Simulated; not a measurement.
**C₃H₉FGe: a spread of methods and bases**

Aim: run C₃H₉FGe under a spread of inputs, and see what each costs and gives.

The runs use an electronic-structure code, Gaussian basis; the settings change from run to run.

## (1) The relaxed structure

The geometry comes from an earlier relaxation with PBE0-D4 in a triple-zeta def2 set; it is a stationary point, not always the lowest conformer.

SMILES `[CH3][Ge]([CH3])([CH3])[F]`, 14 atoms, charge 0, spin multiplicity 1.

Atoms are counted from 1 here; the program's logs count them from 0.

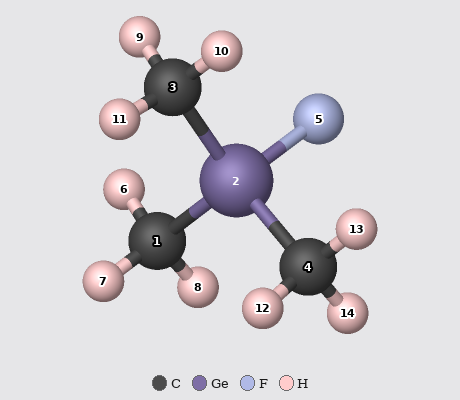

The geometry (carbon dark grey, germanium purple, fluorine light blue, hydrogen pink); atoms are numbered from 1 in the order of the file.

As a file:

```mol
C3H9FGe
  3D, bonds by distance, orders not assigned

 14 13  0  0  0  0  0  0  0  0999 V2000
   -1.7975    0.5123    0.2041 C   0  0
    0.0885    0.2941   -0.2074 Ge  0  0
    1.2371    0.4099    1.3551 C   0  0
    0.4605   -1.2505   -1.3254 C   0  0
    0.5094    1.6883   -1.1932 F   0  0
   -1.9582    1.4448    0.7467 H   0  0
   -2.1543   -0.3156    0.8204 H   0  0
   -2.3823    0.5384   -0.7164 H   0  0
    1.0548    1.3449    1.8866 H   0  0
    2.2851    0.3774    1.0545 H   0  0
    1.0437   -0.4216    2.0361 H   0  0
    0.2321   -2.1751   -0.7910 H   0  0
    1.5136   -1.2635   -1.6094 H   0  0
   -0.1454   -1.2132   -2.2316 H   0  0
  1  2  8  0
  2  3  8  0
  2  4  8  0
  2  5  8  0
  1  6  8  0
  1  7  8  0
  1  8  8  0
  3  9  8  0
  3 10  8  0
  3 11  8  0
  4 12  8  0
  4 13  8  0
  4 14  8  0
M  END
```

## (2) B97/def2-SVPD

Set apart from the defaults: unrestricted orbitals, a grid of angular degree 11, a point charge of 0.50 e beside it.

Input file in.yaml:

```yaml
crystal:
  periodic: [false, false, false]
  atoms:
    - {symbol: C, position_ang: [-1.797539, 0.512322, 0.204066]}
    - {symbol: Ge, position_ang: [0.088507, 0.294111, -0.207440]}
    - {symbol: C, position_ang: [1.237057, 0.409909, 1.355117]}
    - {symbol: C, position_ang: [0.460516, -1.250528, -1.325380]}
    - {symbol: F, position_ang: [0.509375, 1.688344, -1.193160]}
    - {symbol: H, position_ang: [-1.958216, 1.444834, 0.746686]}
    - {symbol: H, position_ang: [-2.154260, -0.315596, 0.820371]}
    - {symbol: H, position_ang: [-2.382256, 0.538418, -0.716400]}
    - {symbol: H, position_ang: [1.054813, 1.344861, 1.886615]}
    - {symbol: H, position_ang: [2.285109, 0.377386, 1.054529]}
    - {symbol: H, position_ang: [1.043664, -0.421622, 2.036067]}
    - {symbol: H, position_ang: [0.232111, -2.175105, -0.791043]}
    - {symbol: H, position_ang: [1.513611, -1.263497, -1.609391]}
    - {symbol: H, position_ang: [-0.145393, -1.213237, -2.231638]}
basis:
  gaussian: {orbitals: def2-SVPD, final_grid: {core_spheres: 5, valence_spheres: 4, degree: 11}, point_charges: [{charge: 0.50, position_ang: [6.111, 0.158, 0.565]}]}
magnetization: {spin_polarized: true, initial_magnetization: 0}
hamiltonian: {xc: {name: B97}}
output: {forces: true}
```

On the command line:

```sh
$ dft run in.yaml --threads 4 --pin off --events-out ev --progress --plain --max-ram 11315MiB
```

The log of the run, shortened:

```text
Functional definition: B97
  name "B97"
  cite "Becke, J. Chem. Phys. 107, 8554 (1997) doi:10.1063/1.475007"
[...]
      + integral(e_c_pw_opposite_spin*poly(b97_u_opposite, cos0, cos1, cos2))
1702 factors; their error is unknown
[...]
mean field -62479.17771705 eV, -2296.0674311940 hartree, gradient 8.2e-5 eV, S^2 0.000000; 0 other end points of the search recorded, 0 dependent functions left out
[...]
reference -62479.17773951 eV, -2296.0674320193 hartree; 34, 34 occupied and 159, 159 virtual orbitals, 1702 factors
Total energy: -62479.17773951 eV, -2296.0674320193 hartree
Atom 0 at    -1.797539     0.512322     0.204066 Å, force     0.310353    -0.005440    -0.044382 eV/Å
Atom 1 at     0.088507     0.294111    -0.207440 Å, force    -0.362514    -0.605275     0.300095 eV/Å
Atom 2 at     1.237057     0.409909     1.355117 Å, force    -0.081863    -0.028627    -0.125401 eV/Å
Atom 3 at     0.460516    -1.250528    -1.325380 Å, force     0.020620     0.169454     0.174244 eV/Å
Atom 4 at     0.509375     1.688344    -1.193160 Å, force     0.378259     0.642469    -0.460440 eV/Å
Atom 5 at    -1.958216     1.444834     0.746686 Å, force    -0.177846     0.336367     0.230116 eV/Å
Atom 6 at    -2.154260    -0.315596     0.820371 Å, force    -0.016666    -0.251827     0.159311 eV/Å
Atom 7 at    -2.382256     0.538418    -0.716400 Å, force    -0.312048     0.006051    -0.301262 eV/Å
Atom 8 at     1.054813     1.344861     1.886615 Å, force    -0.093678     0.307787     0.163480 eV/Å
Atom 9 at     2.285109     0.377386     1.054529 Å, force     0.357052     0.038747    -0.063202 eV/Å
Atom 10 at     1.043664    -0.421622     2.036067 Å, force    -0.051911    -0.311080     0.213805 eV/Å
Atom 11 at     0.232111    -2.175105    -0.791043 Å, force    -0.055240    -0.319412     0.201962 eV/Å
Atom 12 at     1.513611    -1.263497    -1.609391 Å, force     0.310172    -0.032707    -0.168599 eV/Å
Atom 13 at    -0.145393    -1.213237    -2.231638 Å, force    -0.223772     0.039171    -0.273205 eV/Å
Dipole moment:    -0.268354    -0.446438     0.297568 e Å
```

Run time: 4.1 s. Hardware: 4 threads of Arm Neoverse V2, shared host; peak memory 0.78 GiB.

Largest force 0.876 eV/Å, dipole 2.88 D, ⟨S²⟩ 0.000.

## (3) CAM-B3LYP/def2-SVP

Edit in.yaml of step 2 so:

```diff
@@ -18,5 +18,4 @@
 basis:
-  gaussian: {orbitals: def2-SVPD, final_grid: {core_spheres: 5, valence_spheres: 4, degree: 11}, point_charges: [{charge: 0.50, position_ang: [6.111, 0.158, 0.565]}]}
-magnetization: {spin_polarized: true, initial_magnetization: 0}
-hamiltonian: {xc: {name: B97}}
+  gaussian: {orbitals: def2-SVP}
+hamiltonian: {xc: {name: CAM-B3LYP}}
 output: {forces: true}
```

Launched as before.

The log of the run, shortened:

```text
Functional definition: CAM-B3LYP
  name "CAM-B3LYP"
  cite "Yanai, Tew & Handy, Chem. Phys. Lett. 393, 51 (2004) doi:10.1016/j.cplett.2004.06.011"
  cite "Iikura, Tsuneda, Yanai & Hirao, J. Chem. Phys. 115, 3540 (2001) doi:10.1063/1.1383587"
  cite "Becke, Phys. Rev. A 38, 3098 (1988) doi:10.1103/PhysRevA.38.3098"
  cite "Lee, Yang & Parr, Phys. Rev. B 37, 785 (1988) doi:10.1103/PhysRevB.37.785"
  cite "Vosko, Wilk & Nusair, Can. J. Phys. 58, 1200 (1980) doi:10.1139/p80-159"
[...]
  # Exact exchange under (alpha + beta erf(omega r))/r, Becke's under what is left of 1/r.
[...]
1354 factors; integrals over basis functions are off by at most 1.1e-3 eV
377 factors; integrals over basis functions are off by at most 5.4e-6 eV
[...]
Atom 4 at     0.509375     1.688344    -1.193160 Å, force    -0.015376    -0.050791     0.035920 eV/Å
Atom 5 at    -1.958216     1.444834     0.746686 Å, force    -0.051760     0.243874     0.142554 eV/Å
Atom 6 at    -2.154260    -0.315596     0.820371 Å, force    -0.106360    -0.207594     0.159398 eV/Å
Atom 7 at    -2.382256     0.538418    -0.716400 Å, force    -0.161849     0.008720    -0.237085 eV/Å
Atom 8 at     1.054813     1.344861     1.886615 Å, force    -0.040832     0.243903     0.145989 eV/Å
Atom 9 at     2.285109     0.377386     1.054529 Å, force     0.278422    -0.006987    -0.070141 eV/Å
Atom 10 at     1.043664    -0.421622     2.036067 Å, force    -0.038927    -0.209384     0.185505 eV/Å
Atom 11 at     0.232111    -2.175105    -0.791043 Å, force    -0.054789    -0.247098     0.125564 eV/Å
Atom 12 at     1.513611    -1.263497    -1.609391 Å, force     0.275509    -0.011269    -0.080179 eV/Å
Atom 13 at    -0.145393    -1.213237    -2.231638 Å, force    -0.154893     0.002092    -0.241933 eV/Å
Dipole moment:    -0.128977    -0.427303     0.302102 e Å
```

Wall time 2.2 s (4 threads of Arm Neoverse V2, shared host).

Largest force 0.355 eV/Å, dipole 2.59 D.

## (4) SPW92/x2c-TZVPPall

Options: charge -1, multiplicity 2.

Edit in.yaml of step 3 so:

```diff
@@ -18,4 +18,6 @@
 basis:
-  gaussian: {orbitals: def2-SVP}
-hamiltonian: {xc: {name: CAM-B3LYP}}
+  gaussian: {orbitals: x2c-TZVPPall}
+total_charge: -1
+magnetization: {spin_polarized: true, initial_magnetization: 1}
+hamiltonian: {xc: {name: SPW92}}
 output: {forces: true}
```

Launched as before.

The log of the run, shortened:

```text
Functional definition: SPW92
  name "SPW92"
  cite "Dirac, Proc. Camb. Phil. Soc. 26, 376 (1930) doi:10.1017/S0305004100016108"
  cite "Slater, Phys. Rev. 81, 385 (1951) doi:10.1103/PhysRev.81.385"
  cite "Perdew & Wang, Phys. Rev. B 45, 13244 (1992) doi:10.1103/PhysRevB.45.13244"
[...]
1607 factors; their error is unknown
[...]
mean field -62954.33578657 eV, -2313.5291681749 hartree, gradient 4.3e-6 eV, S^2 0.750343; 3 other end points of the search recorded, 0 dependent functions left out
[...]
reference -62954.33583719 eV, -2313.5291700353 hartree; 35, 34 occupied and 263, 264 virtual orbitals, 1607 factors
Total energy: -62954.33583719 eV, -2313.5291700353 hartree
Relativity: scalar
Atom 0 at    -1.797539     0.512322     0.204066 Å, force     0.567897     0.037457    -0.187609 eV/Å
Atom 1 at     0.088507     0.294111    -0.207440 Å, force    -0.181160    -0.601239     0.425175 eV/Å
[...]
Atom 4 at     0.509375     1.688344    -1.193160 Å, force     0.111878     0.370498    -0.262072 eV/Å
Atom 5 at    -1.958216     1.444834     0.746686 Å, force    -0.023312     0.525911     0.350495 eV/Å
Atom 6 at    -2.154260    -0.315596     0.820371 Å, force    -0.018290    -0.523139     0.329071 eV/Å
Atom 7 at    -2.382256     0.538418    -0.716400 Å, force    -0.288254    -0.039083    -0.561633 eV/Å
Atom 8 at     1.054813     1.344861     1.886615 Å, force    -0.182209     0.532004     0.288682 eV/Å
Atom 9 at     2.285109     0.377386     1.054529 Å, force     0.584452    -0.070429    -0.230500 eV/Å
Atom 10 at     1.043664    -0.421622     2.036067 Å, force    -0.236442    -0.514496     0.248608 eV/Å
Atom 11 at     0.232111    -2.175105    -0.791043 Å, force    -0.176995    -0.397398     0.439446 eV/Å
Atom 12 at     1.513611    -1.263497    -1.609391 Å, force     0.624737     0.019808    -0.091831 eV/Å
Atom 13 at    -0.145393    -1.213237    -2.231638 Å, force    -0.408708     0.052833    -0.479963 eV/Å
Dipole moment:     0.023134     0.073658    -0.052221 e Å
```

Run time: 4.8 s. Hardware: 4 threads of Arm Neoverse V2, shared host.

Largest force 0.758 eV/Å, ⟨S²⟩ 0.750.

## (5) r2SCAN50/aug-cc-pVDZ

This run has charge -1, multiplicity 2.

Edit in.yaml of step 4 so:

```diff
@@ -18,6 +18,6 @@
 basis:
-  gaussian: {orbitals: x2c-TZVPPall}
+  gaussian: {orbitals: aug-cc-pVDZ}
 total_charge: -1
 magnetization: {spin_polarized: true, initial_magnetization: 1}
-hamiltonian: {xc: {name: SPW92}}
+hamiltonian: {xc: {name: r2SCAN50}}
 output: {forces: true}
```

The command is unchanged.

The log of the run, shortened:

```text
Functional definition: r2SCAN50
  name "r2SCAN50"
  cite "Bursch, Neugebauer, Ehlert & Grimme, J. Chem. Phys. 156, 134105 (2022) doi:10.1063/5.0086040"
  cite "Furness, Kaplan, Ning, Perdew & Sun, J. Phys. Chem. Lett. 11, 8208 (2020) doi:10.1021/acs.jpclett.0c02405"
  cite "Furness, Kaplan, Ning, Perdew & Sun, J. Phys. Chem. Lett. 11, 9248 (2020) doi:10.1021/acs.jpclett.0c03077"
  parent r2scan
[...]
2086 factors; integrals over basis functions are off by at most 1.1e-3 eV
[...]
mean field -62488.86835534 eV, -2296.4235555824 hartree, gradient 2.3e-5 eV, S^2 0.750121; 8 other end points of the search recorded, 0 dependent functions left out
[...]
reference -62488.86837635 eV, -2296.4235563546 hartree; 35, 34 occupied and 174, 175 virtual orbitals, 2086 factors
Total energy: -62488.86837635 eV, -2296.4235563546 hartree
[...]
Atom 4 at     0.509375     1.688344    -1.193160 Å, force     0.030845     0.102782    -0.072697 eV/Å
Atom 5 at    -1.958216     1.444834     0.746686 Å, force     0.004485    -0.002854     0.018643 eV/Å
Atom 6 at    -2.154260    -0.315596     0.820371 Å, force     0.030212     0.028138    -0.026365 eV/Å
Atom 7 at    -2.382256     0.538418    -0.716400 Å, force    -0.002706    -0.018060    -0.006022 eV/Å
Atom 8 at     1.054813     1.344861     1.886615 Å, force    -0.015845    -0.001979     0.010533 eV/Å
Atom 9 at     2.285109     0.377386     1.054529 Å, force     0.004750    -0.018388    -0.003524 eV/Å
Atom 10 at     1.043664    -0.421622     2.036067 Å, force    -0.003078     0.029089    -0.038660 eV/Å
Atom 11 at     0.232111    -2.175105    -0.791043 Å, force     0.004055     0.047284    -0.009751 eV/Å
Atom 12 at     1.513611    -1.263497    -1.609391 Å, force     0.010539    -0.007232     0.014964 eV/Å
Atom 13 at    -0.145393    -1.213237    -2.231638 Å, force    -0.017338    -0.006018     0.004236 eV/Å
Dipole moment:     0.258144     0.856928    -0.606109 e Å
```

Run time: 55 s. Hardware: 4 threads of Arm Neoverse V2, shared host; peak memory 1.2 GiB.

Largest force 0.647 eV/Å, ⟨S²⟩ 0.750.

[end of part 1 of 2]
